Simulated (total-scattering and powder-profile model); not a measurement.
# Ba₂Fe₂Se₂OF₂: one structure, two pair distribution functions

Ba₂Fe₂Se₂OF₂ in the tetragonal space group I4/mmm, a = 4.195 Å and c = 19.522 Å. Both functions were computed from this structure, cut at Q = 35 Å⁻¹.

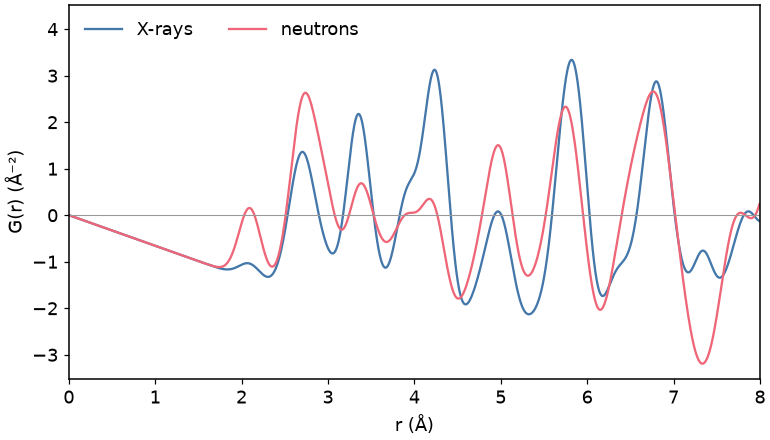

Every pair of atoms contributes at the same distance to both curves, but not with the same weight, since it counts by the product of what both atoms scatter. Ba–Ba pairs, nearest at 4.19 Å, have a weight of 3.82 with X-rays and 0.54 with neutrons (1 would be a pair of average scatterers). X-rays weigh atoms by their electrons (Ba 56, Se 34, Fe 26, F 9 and O 8), neutrons by nuclear scattering lengths (Ba 5.1 fm, Se 8.0 fm, Fe 9.4 fm, F 5.7 fm and O 5.8 fm).
